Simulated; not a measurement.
Geometry relaxation of C$_{2}$H$_{2}$FGaO$_{2}$

- system: C$_{2}$H$_{2}$FGaO$_{2}$
- method: RKS PBE0-D4/def2-TZVP

The geometry: GFN2-xTB start. Figures and captions count atoms from 1; the log counts them from 0 in places.

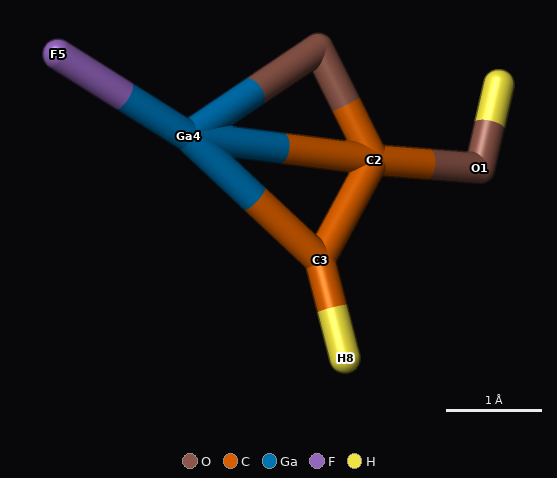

**Figure 1.** The input geometry (stick view, seen at a tilt; atoms are numbered from 1 in the order of the input). Sticks mark near contacts.

Input
```yaml
crystal:
  periodic: [false, false, false]
  atoms:
    - {symbol: O, position_ang: [-0.810250, 0.416610, -1.740740]}
    - {symbol: C, position_ang: [-0.270070, 0.154270, -0.559380]}
    - {symbol: C, position_ang: [0.361590, -1.013960, -0.257210]}
    - {symbol: Ga, position_ang: [0.642670, -0.214200, 1.531710]}
    - {symbol: F, position_ang: [1.071160, 0.177130, 3.183970]}
    - {symbol: O, position_ang: [-0.353400, 1.080870, 0.364150]}
    - {symbol: H, position_ang: [-1.194540, 1.306480, -1.707930]}
    - {symbol: H, position_ang: [0.552830, -1.907220, -0.814580]}
basis:
  gaussian: {orbitals: def2-TZVP}
hamiltonian: {xc: pbe0, dispersion: d4}
relax: {f_tol: 0.005, max_steps: 150}
```

Run on 4 threads of Arm Neoverse V2, 23 GiB of memory available, shared host.

Launched with:
```bash
dft run in.yaml --threads 4 --pin off --events-out ev --progress --plain --max-ram 10444MiB
```

Output
```
Functional definition: PBE0
  name "PBE0"
  cite "Adamo & Barone, J. Chem. Phys. 110, 6158 (1999) doi:10.1063/1.478522"
  cite "Perdew, Burke & Ernzerhof, Phys. Rev. Lett. 77, 3865 (1996) doi:10.1103/PhysRevLett.77.3865"
  parent pbe
  parameter a = 0.25
  parameter kappa = 0.804
  parameter beta = 0.06672455060314922
  exchange = (1 - a)*pbe_x(kappa = kappa, mu = beta*pi^2/3) + a*exact_x
  correlation = pbe_c(beta = beta)
1319 factors; their error is unknown
mean field evaluation 1: about -61271.2642 eV, gradient 8.1e1 eV
mean field evaluation 2: about -61240.9486 eV, gradient 1.4e2 eV
mean field evaluation 4: about -61283.0680 eV, gradient 1.2e1 eV
mean field evaluation 8: about -61283.2738 eV, gradient 2.2e-1 eV
mean field evaluation 16: about -61283.4800 eV, gradient 8.0e-4 eV
mean field -61283.47999065 eV, -2252.1263502216 hartree, gradient 1.5e-5 eV, S^2 0.000000; 0 other end points of the search recorded, 0 dependent functions left out
the calculation of the forces begins
reference -61283.48001937 eV, -2252.1263512772 hartree; 35, 35 occupied and 180, 180 virtual orbitals, 1319 factors
relax step   1: F+E_penalty+E_count = -61283.63186001 eV  Δ(F+E_penalty+E_count) = +0.000e0 eV  max|allowed force component| = 1.854e0 eV/Å  Δτ_max = 0.0000 Å  (35 SCF iters, accepted)
these checks for a lower state are left out or cut short: starts, cluster_reference, orbital_swaps, neighbouring_geometries, increment
1319 factors; their error is unknown
mean field -61283.59798239 eV, -2252.1306863382 hartree, gradient 2.3e-5 eV, S^2 0.000000; 0 other end points of the search recorded, 0 dependent functions left out
the calculation of the forces begins
reference -61283.59801117 eV, -2252.1306873959 hartree; 35, 35 occupied and 180, 180 virtual orbitals, 1319 factors
relax step   2: F+E_penalty+E_count = -61283.75020024 eV  Δ(F+E_penalty+E_count) = -1.183e-1 eV  max|allowed force component| = 1.041e0 eV/Å  Δτ_max = 0.0577 Å  (33 SCF iters, accepted)
these checks for a lower state are left out or cut short: starts, cluster_reference, orbital_swaps, neighbouring_geometries, increment
1319 factors; their error is unknown
mean field evaluation 32: about -61283.4202 eV, gradient 3.7e-2 eV
mean field -61283.62585883 eV, -2252.1317107785 hartree, gradient 1.6e-5 eV, S^2 0.000000; 0 other end points of the search recorded, 0 dependent functions left out
the calculation of the forces begins
reference -61283.62588765 eV, -2252.1317118375 hartree; 35, 35 occupied and 180, 180 virtual orbitals, 1319 factors
relax step   3: F+E_penalty+E_count = -61283.77857446 eV  Δ(F+E_penalty+E_count) = -2.837e-2 eV  max|allowed force component| = 2.455e-1 eV/Å  Δτ_max = 0.0418 Å  (35 SCF iters, accepted)
these checks for a lower state are left out or cut short: starts, cluster_reference, orbital_swaps, neighbouring_geometries, increment
1319 factors; their error is unknown
mean field -61283.62790178 eV, -2252.1317858553 hartree, gradient 1.1e-5 eV, S^2 0.000000; 0 other end points of the search recorded, 0 dependent functions left out
the calculation of the forces begins
reference -61283.62793060 eV, -2252.1317869144 hartree; 35, 35 occupied and 180, 180 virtual orbitals, 1319 factors
relax step   4: F+E_penalty+E_count = -61283.78060502 eV  Δ(F+E_penalty+E_count) = -2.031e-3 eV  max|allowed force component| = 1.189e-1 eV/Å  Δτ_max = 0.0093 Å  (35 SCF iters, accepted)
these checks for a lower state are left out or cut short: starts, cluster_reference, orbital_swaps, neighbouring_geometries, increment
1319 factors; their error is unknown
mean field -61283.62874375 eV, -2252.1318167974 hartree, gradient 1.1e-5 eV, S^2 0.000000; 0 other end points of the search recorded, 0 dependent functions left out
the calculation of the forces begins
reference -61283.62877257 eV, -2252.1318178564 hartree; 35, 35 occupied and 180, 180 virtual orbitals, 1319 factors
relax step   5: F+E_penalty+E_count = -61283.78146366 eV  Δ(F+E_penalty+E_count) = -8.586e-4 eV  max|allowed force component| = 9.304e-2 eV/Å  Δτ_max = 0.0121 Å  (36 SCF iters, accepted)
these checks for a lower state are left out or cut short: starts, cluster_reference, orbital_swaps, neighbouring_geometries, increment
1319 factors; their error is unknown
mean field -61283.62897988 eV, -2252.1318254748 hartree, gradient 1.1e-5 eV, S^2 0.000000; 0 other end points of the search recorded, 0 dependent functions left out
the calculation of the forces begins
reference -61283.62900869 eV, -2252.1318265336 hartree; 35, 35 occupied and 180, 180 virtual orbitals, 1319 factors
relax step   6: F+E_penalty+E_count = -61283.78169964 eV  Δ(F+E_penalty+E_count) = -2.360e-4 eV  max|allowed force component| = 5.357e-2 eV/Å  Δτ_max = 0.0058 Å  (35 SCF iters, accepted)
these checks for a lower state are left out or cut short: starts, cluster_reference, orbital_swaps, neighbouring_geometries, increment
1319 factors; their error is unknown
mean field evaluation 64: about -61283.6291 eV, gradient 1.0e-5 eV
mean field -61283.62906837 eV, -2252.1318287270 hartree, gradient 1.0e-5 eV, S^2 0.000000; 0 other end points of the search recorded, 0 dependent functions left out
the calculation of the forces begins
reference -61283.62909717 eV, -2252.1318297853 hartree; 35, 35 occupied and 180, 180 virtual orbitals, 1319 factors
relax step   7: F+E_penalty+E_count = -61283.78179318 eV  Δ(F+E_penalty+E_count) = -9.354e-5 eV  max|allowed force component| = 5.624e-3 eV/Å  Δτ_max = 0.0032 Å  (37 SCF iters, accepted)
these checks for a lower state are left out or cut short: starts, cluster_reference, orbital_swaps, neighbouring_geometries, increment
1319 factors; their error is unknown
mean field -61283.62906843 eV, -2252.1318287292 hartree, gradient 1.0e-5 eV, S^2 0.000000; 0 other end points of the search recorded, 0 dependent functions left out
the calculation of the forces begins
reference -61283.62909723 eV, -2252.1318297873 hartree; 35, 35 occupied and 180, 180 virtual orbitals, 1319 factors
relax step   8: F+E_penalty+E_count = -61283.78179189 eV  Δ(F+E_penalty+E_count) = +1.291e-6 eV  max|allowed force component| = 7.153e-3 eV/Å  Δτ_max = 0.0014 Å  (36 SCF iters, rejected (line search))
these checks for a lower state are left out or cut short: starts, cluster_reference, orbital_swaps, neighbouring_geometries, increment
1319 factors; their error is unknown
mean field -61283.62907542 eV, -2252.1318289861 hartree, gradient 1.0e-5 eV, S^2 0.000000; 0 other end points of the search recorded, 0 dependent functions left out
the calculation of the forces begins
reference -61283.62910422 eV, -2252.1318300443 hartree; 35, 35 occupied and 180, 180 virtual orbitals, 1319 factors
relax step   9: F+E_penalty+E_count = -61283.78179698 eV  Δ(F+E_penalty+E_count) = -3.802e-6 eV  max|allowed force component| = 1.009e-3 eV/Å  Δτ_max = 0.0007 Å  (35 SCF iters, accepted)
1319 factors; their error is unknown
mean field evaluation 96: about -61283.4216 eV, gradient 5.1e-2 eV
```

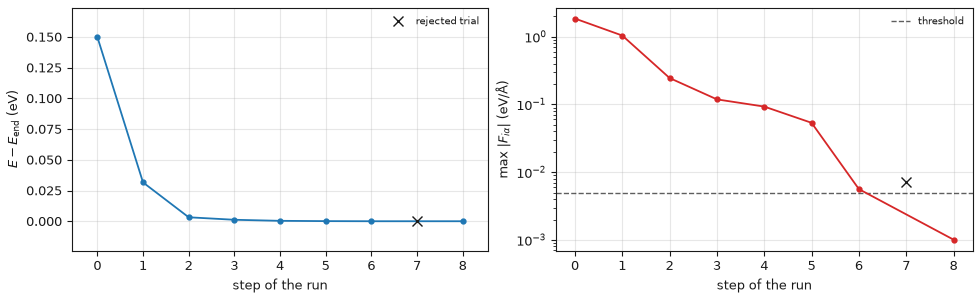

**Figure 2.** Progress of the relaxation, step by step (the first geometry is step 0 here and step 1 in the log).

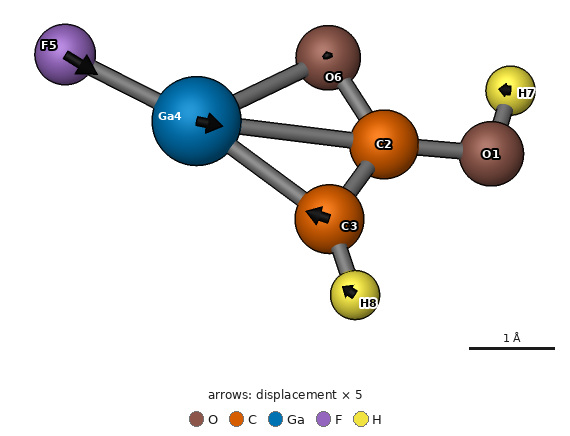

**Figure 3.** The starting structure with the displacements as black arrows, magnified 5 times (ball-and-stick view, seen at a tilt). The two geometries are laid on each other by the best rigid fit. The atom that moves furthest after the best rigid fit is F5 (0.092 Å). By element the largest moves are F 0.092 Å, Ga 0.067 Å, C 0.061 Å, H 0.038 Å, O 0.017 Å. Among the contacts that change: C3–Ga4 1.980 → 1.865 Å, C2–Ga4 2.311 → 2.236 Å, Ga4–O6 2.008 → 1.963 Å, Ga4–F5 1.751 → 1.723 Å. Among the angles that change: C2–C3–H8 133.1° → 129.6°, C3–Ga4–O6 70.4° → 73.8°, Ga4–C3–H8 141.5° → 144.5°. After 8 geometry steps the energy has fallen by 0.150 eV. Largest force component: 1.9 eV/Å at the start, 0.001 eV/Å at the end. The line search rejected the trial step at point 7 (counted from 0) and went back. (Atoms are counted from 1 in the order of the input.)

```
mean field -61283.62907542 eV, -2252.1318289861 hartree, gradient 1.0e-5 eV, S^2 0.000000; 1 other end points of the search recorded, 0 dependent functions left out
the calculation of the forces begins
reference -61283.62910422 eV, -2252.1318300443 hartree; 35, 35 occupied and 180, 180 virtual orbitals, 1319 factors
Total energy: -61283.78182578 eV, -2252.1374424581 hartree
Atom 0 at    -0.807160     0.413754    -1.731205 Å, force     0.000277    -0.000895    -0.000230 eV/Å
Atom 1 at    -0.266425     0.153189    -0.550879 Å, force    -0.000205     0.000329     0.000104 eV/Å
Atom 2 at     0.377573    -1.009549    -0.198156 Å, force    -0.000597     0.000798    -0.000821 eV/Å
Atom 3 at     0.621790    -0.209534     1.468465 Å, force    -0.000464     0.001009     0.000038 eV/Å
Atom 4 at     1.049388     0.148878     3.098964 Å, force     0.000723    -0.000986     0.000805 eV/Å
Atom 5 at    -0.353112     1.095700     0.372633 Å, force     0.000366    -0.000776    -0.000110 eV/Å
Atom 6 at    -1.183666     1.301904    -1.679887 Å, force    -0.000206     0.000155    -0.000479 eV/Å
Atom 7 at     0.561601    -1.894363    -0.779945 Å, force     0.000105     0.000365     0.000693 eV/Å
Dipole moment:    -0.037453    -0.044372    -0.158824 e Å
```

Trajectory as extended XYZ (Å, eV, eV/Å), 9 frames, from step=1 to step=9
```
8
Properties=species:S:1:pos:R:3:forces:R:3 step=1 energy=-61283.63186
O    -0.8103    0.4166   -1.7407   -0.1929   0.2728  -0.2025
C    -0.2701    0.1543   -0.5594   -0.0563   0.0173  -0.1304
C     0.3616   -1.0140   -0.2572    0.5182   0.2934   1.8544
Ga    0.6427   -0.2142    1.5317   -0.3562  -0.2115  -1.3163
F     1.0712    0.1771    3.1840   -0.1866  -0.1683  -0.6992
O    -0.3534    1.0809    0.3641    0.1385   0.1169   0.5261
H    -1.1945    1.3065   -1.7079    0.1229  -0.2115   0.0839
H     0.5528   -1.9072   -0.8146    0.0125  -0.1091  -0.1161
8
Properties=species:S:1:pos:R:3:forces:R:3 step=2 energy=-61283.75020
O    -0.8095    0.4175   -1.7339   -0.0443   0.0602  -0.0440
C    -0.2687    0.1598   -0.5498   -0.1183   0.0003  -0.3330
C     0.3688   -1.0087   -0.2285    0.3007   0.1475   1.0409
Ga    0.6335   -0.2174    1.4893   -0.1559  -0.0709  -0.5131
F     1.0574    0.1564    3.1319   -0.0887  -0.0884  -0.3587
O    -0.3549    1.0955    0.3701    0.1145  -0.0338   0.2629
H    -1.1914    1.3045   -1.6978    0.0372  -0.0392   0.0583
H     0.5648   -1.9075   -0.7814   -0.0452   0.0243  -0.1134
8
Properties=species:S:1:pos:R:3:forces:R:3 step=3 energy=-61283.77857
O    -0.8085    0.4162   -1.7313    0.0344  -0.0374   0.0573
C    -0.2690    0.1608   -0.5467   -0.0653  -0.0159  -0.2455
C     0.3744   -1.0041   -0.2004    0.0609  -0.1278   0.0304
Ga    0.6234   -0.2207    1.4637    0.0189   0.1136   0.1676
F     1.0507    0.1430    3.0928    0.0024  -0.0063   0.0072
O    -0.3545    1.1004    0.3737    0.0065  -0.0030   0.0415
H    -1.1872    1.3031   -1.6895   -0.0052   0.0323   0.0255
H     0.5705   -1.8987   -0.7623   -0.0526   0.0446  -0.0841
8
Properties=species:S:1:pos:R:3:forces:R:3 step=4 energy=-61283.78060
O    -0.8077    0.4154   -1.7315    0.0179  -0.0039   0.0243
C    -0.2671    0.1593   -0.5488   -0.0412  -0.0668  -0.1189
C     0.3755   -1.0064   -0.2009    0.0463  -0.0333   0.0687
Ga    0.6253   -0.2175    1.4674   -0.0218   0.0558   0.0178
F     1.0495    0.1468    3.0969    0.0067  -0.0042   0.0120
O    -0.3545    1.0977    0.3737    0.0201   0.0120   0.0340
H    -1.1867    1.3024   -1.6867   -0.0005   0.0138   0.0157
H     0.5657   -1.8976   -0.7702   -0.0275   0.0268  -0.0537
8
Properties=species:S:1:pos:R:3:forces:R:3 step=5 energy=-61283.78146
O    -0.8073    0.4134   -1.7309   -0.0285   0.0117  -0.0030
C    -0.2698    0.1539   -0.5492    0.0930  -0.0331  -0.0088
C     0.3770   -1.0093   -0.1989   -0.0184   0.0166   0.0311
Ga    0.6235   -0.2138    1.4705   -0.0218   0.0165  -0.0639
F     1.0489    0.1509    3.0996    0.0054  -0.0041   0.0132
O    -0.3513    1.0964    0.3724   -0.0244  -0.0023   0.0300
H    -1.1836    1.3019   -1.6823    0.0026  -0.0050   0.0008
H     0.5626   -1.8935   -0.7811   -0.0080  -0.0003   0.0007
8
Properties=species:S:1:pos:R:3:forces:R:3 step=6 energy=-61283.78170
O    -0.8076    0.4138   -1.7320   -0.0086   0.0536   0.0422
C    -0.2664    0.1528   -0.5512   -0.0030  -0.0173  -0.0309
C     0.3778   -1.0103   -0.1986   -0.0055   0.0101  -0.0028
Ga    0.6222   -0.2108    1.4681   -0.0006   0.0103   0.0106
F     1.0482    0.1512    3.0986   -0.0007  -0.0063  -0.0098
O    -0.3531    1.0951    0.3718    0.0021   0.0026   0.0097
H    -1.1831    1.3035   -1.6767    0.0168  -0.0528  -0.0183
H     0.5620   -1.8952   -0.7800   -0.0004  -0.0001  -0.0007
8
Properties=species:S:1:pos:R:3:forces:R:3 step=7 energy=-61283.78179
O    -0.8071    0.4139   -1.7310   -0.0018  -0.0008  -0.0053
C    -0.2664    0.1531   -0.5508    0.0013  -0.0047  -0.0017
C     0.3776   -1.0098   -0.1982   -0.0011  -0.0002  -0.0041
Ga    0.6219   -0.2097    1.4684   -0.0002   0.0002   0.0012
F     1.0491    0.1495    3.0988    0.0014  -0.0014   0.0018
O    -0.3531    1.0954    0.3726    0.0001   0.0053   0.0056
H    -1.1836    1.3021   -1.6795    0.0004  -0.0012  -0.0004
H     0.5616   -1.8945   -0.7802    0.0000   0.0028   0.0029
8
Properties=species:S:1:pos:R:3:forces:R:3 step=8 energy=-61283.78179 accepted=F
O    -0.8076    0.4132   -1.7313   -0.0007   0.0044   0.0034
C    -0.2664    0.1534   -0.5510    0.0061   0.0010   0.0072
C     0.3777   -1.0091   -0.1981    0.0004  -0.0036   0.0012
Ga    0.6216   -0.2095    1.4687    0.0010   0.0021  -0.0031
F     1.0493    0.1482    3.0993    0.0002  -0.0005   0.0016
O    -0.3522    1.0962    0.3725   -0.0059  -0.0006  -0.0064
H    -1.1839    1.3014   -1.6802   -0.0016   0.0020  -0.0025
H     0.5615   -1.8938   -0.7799    0.0004  -0.0049  -0.0013
8
Properties=species:S:1:pos:R:3:forces:R:3 step=9 energy=-61283.78180
O    -0.8072    0.4138   -1.7312    0.0003  -0.0009  -0.0002
C    -0.2664    0.1532   -0.5509   -0.0002   0.0003   0.0001
C     0.3776   -1.0095   -0.1982   -0.0006   0.0008  -0.0008
Ga    0.6218   -0.2095    1.4685   -0.0005   0.0010   0.0000
F     1.0494    0.1489    3.0990    0.0007  -0.0010   0.0008
O    -0.3531    1.0957    0.3726    0.0004  -0.0008  -0.0001
H    -1.1837    1.3019   -1.6799   -0.0002   0.0002  -0.0005
H     0.5616   -1.8944   -0.7799    0.0001   0.0004   0.0007
```

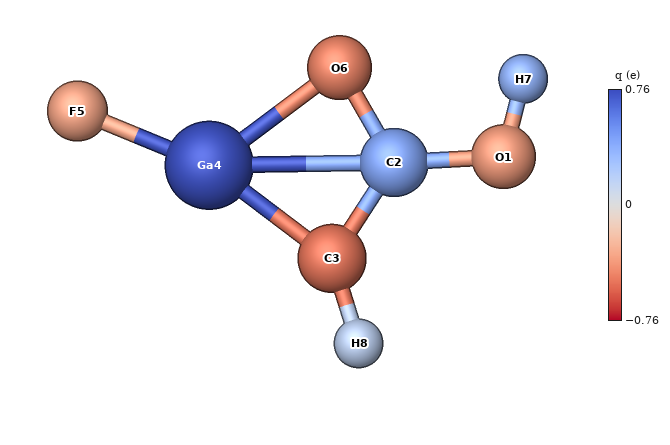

**Figure 4.** Mulliken charges, as the colour of each atom (ball-and-stick view, seen on its broad side; atoms are numbered from 1 in the order of the input; Mulliken charges depend strongly on the basis). By element: O −0.44 to −0.36, C −0.49 to +0.40, Ga +0.73, F −0.32 and H +0.15 to +0.34 e.

Results in brief

| quantity | value |
| --- | --- |
| outcome | converged |
| total energy | −61283.7818 eV |
| mean-field energy | −61283.6291 eV |
| dispersion energy | −0.1527 eV |
| SCF solution under orbital rotations | stable |
| largest force (length of the vector) at the end | 0.001 eV/Å |
| dipole moment | 0.81 D |
| wall time | 36 s (CPU time 2.2 min) |
| peak memory | 0.62 GiB |
